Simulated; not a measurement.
# Fe: spin-wave dispersion

Fe, cubic, space group Im3̄m (No. 229); a = 2.886 Å. Magnons computed with PBEsol, from exchange couplings between the atomic moments.

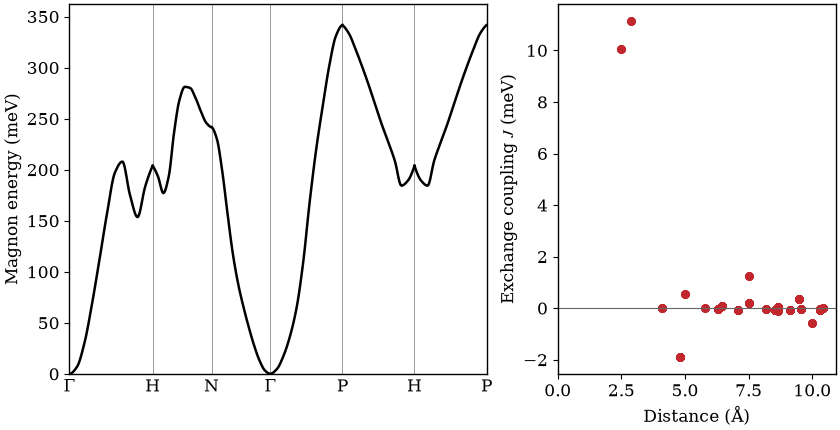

The order computed is ferromagnetic, with moments of 2.32 μB on Fe. It is the lowest of the few orders that were tried for this material, which needn't be the order found in nature. The one branch reaches up to 341.7 meV, at P. From Γ towards H the energy starts as the square of the wavevector, as it should in a ferromagnet. The right-hand panel shows the strongest couplings. The largest, 11.1 meV between Fe atoms 2.89 Å apart, favours parallel moments. Energies are minus the sum of J e·e′ over all pairs, each counted twice, with unit vectors e. Spin–orbit coupling, which would open a small gap at Γ, and the damping by electron–hole excitations are left out. In a metal that damping can wash out the upper part of the spectrum.

Cost of the run (SCF, exchange couplings and bands, from a saved state, PBEsol, spin-polarised, Fe, 1 atom, k-mesh 22×22×22, cutoff 420 eV): 2.1 min of wall time on 4 threads of Intel Xeon 6975P-C (Granite Rapids), shared host. The earlier runs whose files it reads are not counted.
